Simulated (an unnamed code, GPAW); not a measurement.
# CuTe (model structure): what the settings do to the optical spectrum, part 2 of 2

How far do the settings move the optical read-outs of CuTe (model structure)? The structure is a model built here, which may or may not match a known phase. The cell is first relaxed with the unnamed code.

GPAW 26.7.0; DFT, LDA, plane-wave PAW (GPAW data sets), scalar-relativistic, RPA, optical limit.

So far. Step 6 (Carrier damping, 0.01 eV): The strongest peak hardly moves (5.715 to 5.715 eV). Step 7 (Broadening, 0.5 eV): The strongest peak goes from 5.71 to 5.63 eV.

### 8. Local-field cutoff, 20 eV

The size of the dielectric matrix is changed.

df.py

```python
from gpaw.response.df import DielectricFunction

df = DielectricFunction('full.gpw', frequencies={'type': 'nonlinear', 'domega0': 0.03, 'omega2': 8},
                        ecut=20,
                        eta=0.15,
                        nbands=61,
                        truncation='2D',
                        rate=0.2,
                        txt='df.txt')
for direction in ['z']:
    df.get_polarizability(xc='RPA', direction=direction, filename=f'df_{direction}.csv')
```

Started as:

```sh
OMP_NUM_THREADS=1 python df.py
```

Numbers of over 12 decimals in the logs are rounded to 6 here.

Output:

```text
Using integrator: PointIntegrator
NonLinearFrequencyDescriptor(from 0.000 to 32.324 eV, 404 points)
Nonperiodic BCs:  [False False  True]
Using integrator: PointIntegrator
NonLinearFrequencyDescriptor(from 0.000 to 32.324 eV, 404 points)
Nonperiodic BCs:  [False False  True]
Using integrator: PointIntegrator

Calculating chi0 body with:
    Ground state adapter containing:
    Number of spins: 1
    Number of kpoints: 441
    Number of irreducible kpoints: 66
    Number of completely occupied states: 14
    Number of partially occupied states: 18

[...]
Integral kind: spectral function wings

Calculating drude chi0 with:
    Number of frequency points:404
    Plasma frequency decay rate: 0.2 eV

    Ground state adapter containing:
    Number of spins: 1
    Number of kpoints: 441
    Number of irreducible kpoints: 66
    Number of completely occupied states: 14
    Number of partially occupied states: 18

Symmetries of q_c:
    Direct symmetries (Uq -> q): 8
    Indirect symmetries (TUq -> q): 8
In total 16 allowed symmetries.

66 groups of equivalent kpoints. 85.034014% reduction.

Integral kind: intraband
Plasma frequency:
[[3.88-0.j 0.  +0.j 0.  +0.j]
 [0.  +0.j 3.88-0.j 0.  +0.j]
 [0.  +0.j 0.  +0.j 0.  -0.j]]
```

The local-field cutoff is low, so local fields may not be converged.

The runs together. Table of Im polarisability per area by photon energy; read off at these points:

| photon energy (eV) | base run (Å) | local-field cutoff, 20 eV (Å) |
| --- | --- | --- |
| 2.0 | 0.00976 | 0.00967 |
| 4.0 | 0.0275 | 0.0277 |
| 6.0 | 0.101 | 0.103 |
| 6.4 | 0.219 | 0.220 |
| 8.0 | 0.118 | 0.118 |
| 10.0 | 0.158 | 0.158 |
| 12.0 | 0.296 | 0.297 |
| 14.0 | 0.470 | 0.466 |
| 16.0 | 0.740 | 0.749 |
| 17.2 | 0.924 | 0.912 |
| 18.0 | 0.853 | 0.836 |

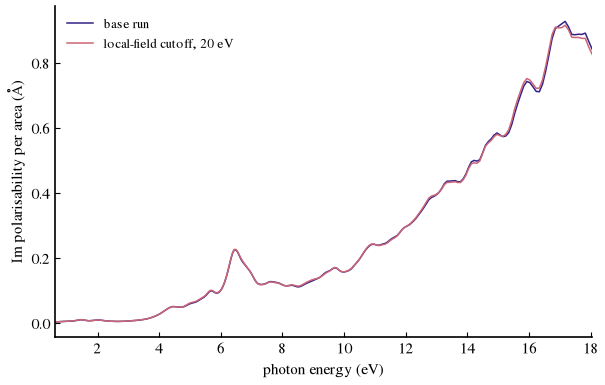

Im polarisability per area against photon energy.

### 9. Fewer bands

Transitions reach only as high as the empty bands summed, and the bands left out also lower the static response.

df.py

```python
from gpaw.response.df import DielectricFunction

df = DielectricFunction('full.gpw', frequencies={'type': 'nonlinear', 'domega0': 0.03, 'omega2': 8},
                        ecut=50,
                        eta=0.15,
                        nbands=31,
                        truncation='2D',
                        rate=0.2,
                        txt='df.txt')
for direction in ['x']:
    df.get_polarizability(xc='RPA', direction=direction, filename=f'df_{direction}.csv')
```

Started as:

```sh
OMP_NUM_THREADS=1 python df.py
```

Output:

```text
Using integrator: PointIntegrator
NonLinearFrequencyDescriptor(from 0.000 to 23.153 eV, 352 points)
Nonperiodic BCs:  [False False  True]
Using integrator: PointIntegrator
NonLinearFrequencyDescriptor(from 0.000 to 23.153 eV, 352 points)
Nonperiodic BCs:  [False False  True]
Using integrator: PointIntegrator

Calculating chi0 body with:
    Ground state adapter containing:
    Number of spins: 1
    Number of kpoints: 441
    Number of irreducible kpoints: 66
    Number of completely occupied states: 14
    Number of partially occupied states: 18

[...]
Integral kind: spectral function wings

Calculating drude chi0 with:
    Number of frequency points:352
    Plasma frequency decay rate: 0.2 eV

    Ground state adapter containing:
    Number of spins: 1
    Number of kpoints: 441
    Number of irreducible kpoints: 66
    Number of completely occupied states: 14
    Number of partially occupied states: 18

Symmetries of q_c:
    Direct symmetries (Uq -> q): 8
    Indirect symmetries (TUq -> q): 8
In total 16 allowed symmetries.

66 groups of equivalent kpoints. 85.034014% reduction.

Integral kind: intraband
Plasma frequency:
[[3.88-0.j 0.  +0.j 0.  +0.j]
 [0.  +0.j 3.88-0.j 0.  +0.j]
 [0.  +0.j 0.  +0.j 0.  -0.j]]
```

The runs together. The absorbance of the free sheet by photon energy; read off at these points:

| photon energy (eV) | base run (%) | fewer bands (%) |
| --- | --- | --- |
| 1.0 | 6.01 | 6.00 |
| 2.0 | 2.63 | 2.63 |
| 3.0 | 2.31 | 2.31 |
| 4.0 | 7.56 | 7.49 |
| 5.0 | 12.0 | 12.0 |
| 5.7 | 14.4 | - |
| 6.0 | 11.6 | - |
| 7.0 | 10.3 | - |
| 8.0 | 9.66 | - |
| 8.2 | 9.68 | - |
| 9.0 | 7.29 | - |
| 10.0 | 6.92 | - |
| 11.0 | 6.14 | - |
| 12.0 | 5.07 | - |
| 13.0 | 4.87 | - |
| 14.0 | 4.50 | - |
| 15.0 | 4.15 | - |
| 16.0 | 3.51 | - |
| 17.0 | 3.38 | - |
| 18.0 | 3.39 | - |

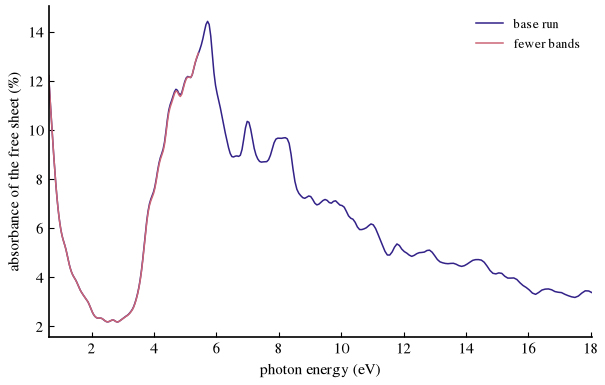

Absorbance of the free sheet, plotted against photon energy.

The absorbance of the free sheet (base run) has its highest peak at 5.71 eV.

### 10. Summary of results

```
strongest absorbance peak : 5.71 eV
peak absorbance           : 14.4 %
```

In the base run the highest peak of the absorbance, the carriers’ rise at the lowest energies apart, is 14.4 % of normally incident light, at 5.71 eV (E ∥ x, up to 18 eV). The carriers' damping of 0.2 eV is typed, not computed; it shapes the response at the lowest energies. Spin-orbit coupling is left out although heavy atoms are present. The sum runs over mesh points, so small or evenly spaced maxima can still be ripples of the mesh. The curves end at 18 eV, about where the summed bands run out. GPAW gives the polarisability directly, with the Coulomb interaction cut off across the sheet. In this version of GPAW the matrix elements of the optical limit are incomplete, which can lower ε − 1 by up to a tenth where first-row anions or d states rule, and shift it by more in d metals. GPAW's carrier term has the form −ωp²/(ω + i·rate)², which damps like twice the rate and fails at low energy, so the curves leave the lowest energies out.

[Machine, clock and banner lines and Python warnings are left out of the logs.]

[Logs are printed without paths, hosts, clocks, repeated set-up lines and the standing remarks that a program may print on its own settings, such as how far it seeks lower states.]

[Hosts, paths, dates, database ids (printed as entryN), source tags and the programs' standing remarks are cut or masked in the printed files.]
